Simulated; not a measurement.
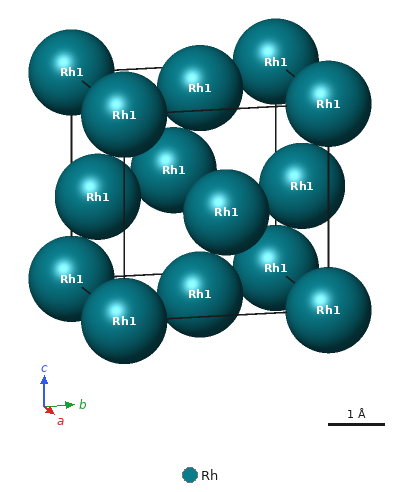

Figure 1. The input geometry (spheres-only view of the cell 4 times as large as that of the calculation, set on its symmetry axes, seen slightly off an axis; atoms are numbered from 1 in the order of the input).

**Single-point calculation, with input and output: Rh**

System: Rh (Fm-3m, 1 atom in the cell).
Method: DFT r2SCAN, scalar-relativistic, plane waves, PAW, no spin polarisation.

The structure derives from an entry of the Crystallography Open Database. Figures and captions count atoms from 1; the log counts them from 0 in places.

Input file
```yaml
crystal:
  lattice:
    - [0.0, 1.89785, 1.89785]
    - [1.89785, 0.0, 1.89785]
    - [1.89785, 1.89785, 0.0]
  atoms:
    - { symbol: Rh, position: [0.0, 0.0, 0.0] }
basis:
  ecutwfc: 500
kpoints:
  mp_grid: { grid: [8, 8, 8] }
hamiltonian:
  xc: r2scan
scf:
  occupations: { method: gaussian, width: 0.1 }
output:
  forces: true
  stress: true
  eigenvalues: true
```

Hardware: 2 threads of Intel Xeon @ 2.70GHz, 189 GiB of memory available, shared host.

Launch command:
```bash
dft run input.yaml --threads 2 --pin off --max-ram 5120MiB --backend cpu --events-out ev --progress --plain --runs-dir out
```

What the program printed
```
Engine: dft, x86_64-unknown-linux-gnu
Pseudopotentials: kind: paw
Pseudopotential: Rh, paw, valence charge 17, recommended cutoff 500 eV (meta_gga), Rh.paw
Functional definition: r2SCAN
  parameter k0 = 0.174
  parameter k1 = 0.065
  parameter a1 = 4.9479
  exchange = r2scan_x(k0 = k0, k1 = k1, a1 = a1)
  correlation = r2scan_c
Crystal: 1 atoms, lattice volume = 13.671 Å³
Basis set: ecut = 500 eV, 331 PW (Γ), exchange–correlation on 80×80×80 points (64 copies of the dense FFT grid, shifted against one another)
Bands: 13, of which v1, the nominal top of the filled ones, is band 9 counted from 1 (8 counted from 0)
Symmetry: 48 space group operations
Space group: Fm-3m (ITA 225), of the structure as read, at distance tolerance 2.4e-5 Å
k-points: 29 of 512
Non-local potential: Rh, projectors of the file, l = 0: 3, l = 1: 2, l = 2: 2, l = 3: 1
PAW form: soft (Blöchl's): semilocal exchange-correlation on the pseudo side does not see the compensation charge
PAW frozen core: Rh, regenerated for the run's functional (the file was generated under x = pbe(κ = 0.804, μ = 0.2195149727645171), c = pbe(β = 0.06672455060314922))
PAW one-centre angular grid: Rh, 590 points (default); XC on 160 Gauss nodes
Initial density: superposition of atomic densities (neutral atoms: chi_scale 0, normalization atom), corrected by the library's trained network
Initial wavefunctions: pseudopotential atomic-orbital guess
Functional: x = r2scan, c = r2scan; τ floored in thin density (d = 2e-4 eV/Å³)
SCF iter   1: F=—  HF=-6415.237027 eV  |F-HF|=—  |Δ(HF+E_count)|=         —  Δρ=1.38e-2  dr2=7.00e-3  dr2_τ=1.11e-2  ethr=1.77e-3  ⟨swp⟩=5.1  Hψ=2109  notcnv=0
preconditioner: auto → none  [metal: Δε(μ)=0.077 eV  Ē_g=14.762 eV  σ=0.100 eV  W_gap=0.40  n_scr=0 (ndim 8)  ℏωp=30.1 eV  f_vac=0.000  D(μ)=1.58/eV (n_scr^D=14)]
SCF iter   2: F=—  HF=-6415.248685 eV  |F-HF|=—  |Δ(HF+E_count)|=   1.17e-2  Δρ=7.63e-3  dr2=1.73e-3  dr2_τ=3.36e-4  ethr=4.12e-5  ⟨swp⟩=2.3  Hψ=828  notcnv=0  defer=11
SCF iter   3: F=—  HF=-6415.249244 eV  |F-HF|=—  |Δ(HF+E_count)|=   5.58e-4  Δρ=1.59e-3  dr2=2.81e-4  dr2_τ=5.20e-5  ethr=1.02e-5  ⟨swp⟩=2.4  Hψ=600  notcnv=0  defer=11
SCF iter   4: F=—  HF=-6415.249164 eV  |F-HF|=—  |Δ(HF+E_count)|=   7.91e-5  Δρ=3.13e-4  dr2=8.79e-6  dr2_τ=1.38e-6  ethr=1.66e-6  ⟨swp⟩=2.4  Hψ=561  notcnv=0  defer=11
SCF iter   5: F=—  HF=-6415.249166 eV  |F-HF|=—  |Δ(HF+E_count)|=   1.58e-6  Δρ=7.61e-5  dr2=1.94e-7  dr2_τ=1.97e-8  ethr=5.17e-8  ⟨swp⟩=2.2  Hψ=508  notcnv=0  defer=11
SCF iter   6: F=-6415.249166 eV  HF=-6415.249166 eV  |F-HF|=3.05e-9  |Δ(HF+E_count)|=   3.63e-7  Δρ=8.18e-6  dr2=4.66e-9  dr2_τ=4.69e-10  ethr=5.88e-10  ⟨swp⟩=5.7  Hψ=1803  notcnv=0
SCF 1 converged in 6 iterations: F = -6415.249166 eV  dr2 = 4.66e-9
  greatest PAW one-centre occupation: 1.000 electrons in one spin orbital (limit 2), on the Rh atom at site 0 (counted from 0), in its partial waves of l = 0
```

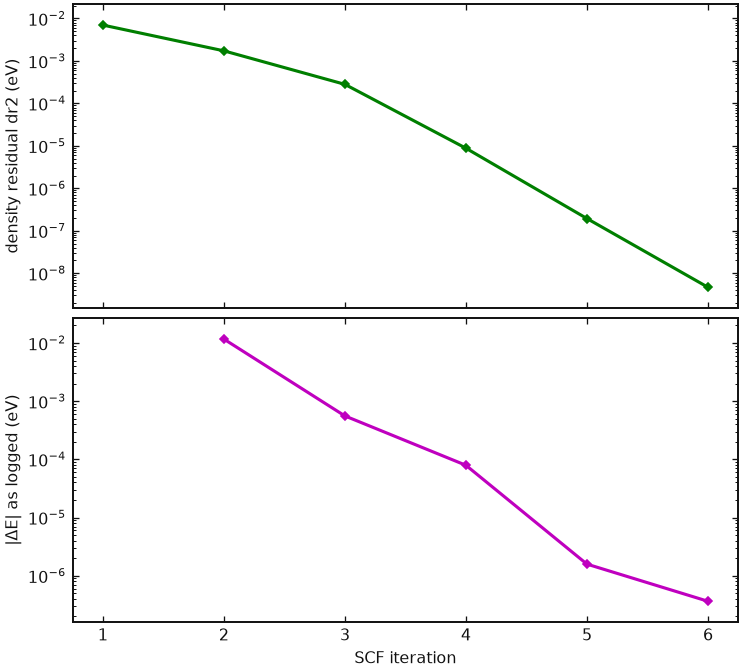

Figure 2. Convergence of the self-consistent field: density residual dr2 and size of the energy change against the SCF iteration. The residual falls at every step.

```
SCF converged after 6 iterations
Free energy (F): -6415.249166 eV
Harris-Foulkes:  -6415.249166 eV  (|F-HF|=3.05e-9)
Internal energy: -6415.241571 eV  (E = F + TS)
E sigma→0 (E₀):  -6415.245369 eV
Entropy (-TS):   -0.007595 eV (-7.595 meV/atom)
Fermi energy:    22.411174 eV
--- Per-component energies (eV) ---
  E_band       = -99.596608
  E_kinetic    = 573.580084
  E_local      = -1558.002858  (includes V_loc(G=0)·N_el)
  E_nonlocal   = 355.556148
  E_hartree    = 548.581239
  E_xc         = -216.899593
  E_vxc        = -314.243092  (∫ρ·V_xc dr)
  E_paw        = -3604.331117  (= ΣΔE_a)
  E_vpaw       = -274.900717  (= ΣTr[D̂ρ^β])
  E_aug_tail   = 0.000685  (compensation charges beyond the density's cutoff)
  E_vtau       = 21.248233  (kinetic-family band-sum trace: ∫τ·v_τ [+ j·A + Jᵃ·Aᵃ] dr)
  E_ewald      = -2513.356200
  E_core_change = -0.369959  (= ΣΔE_core)
  E_smearing   = -0.007595  (= −TS)
  E_closure    = -0.000000  (closes the sum)
  Σ components = -6415.249166   (vs F -6415.249166, Δ=0.00e0)
--- Forces (eV/Å), atoms counted from 1 ---
  atom   1  Rh     0.00000000     0.00000000     0.00000000
  max |Σ_I F_I| component: 1.23e-32 eV/Å
--- Stress (GPa, compression-positive) ---
        1.699519      -0.000000      -0.000000
        0.000000       1.699519       0.000000
       -0.000000       0.000000       1.699519
  P = ⅓ Tr σ = 1.6995 GPa (16.995 kbar)
--- Band table (eV; the first three rows and the last of 29) ---
  k-point 0: bands = ["-58.7540", "-25.3872", "-25.3872", "-25.3872", "14.1868", "19.1960", "19.1960", "19.1960", "21.3051", "21.3051", "38.8282", "44.5068", "44.5068"]
  k-point 1: bands = ["-58.7357", "-25.5067", "-25.4033", "-25.4033", "14.8173", "18.9514", "19.4202", "19.4202", "21.2042", "21.2042", "39.6739", "42.0131", "45.4319"]
  k-point 2: bands = ["-58.6912", "-25.7900", "-25.4420", "-25.4420", "16.0279", "19.0965", "19.5537", "19.5537", "21.5020", "21.5020", "38.2121", "40.5147", "47.6834"]
  k-point 28: bands = ["-58.5862", "-25.9078", "-25.9078", "-25.6856", "17.1470", "18.4328", "18.4328", "21.0971", "23.4550", "32.5398", "32.5398", "34.3007", "35.7148"]
```

Summary

- outcome: converged
- space group (tolerance 0.01 Å): Fm-3m (225)
- electrons treated: 17
- free energy: −6415.2492 eV
- Fermi energy: 22.411 eV
- gap on the k-point mesh: none (metallic)
- pressure: 1.70 GPa
- largest force (length of the vector): under 0.001 eV/Å
- wall time: 0.98 s (CPU time 1.5 s)
- peak memory: 0.32 GiB
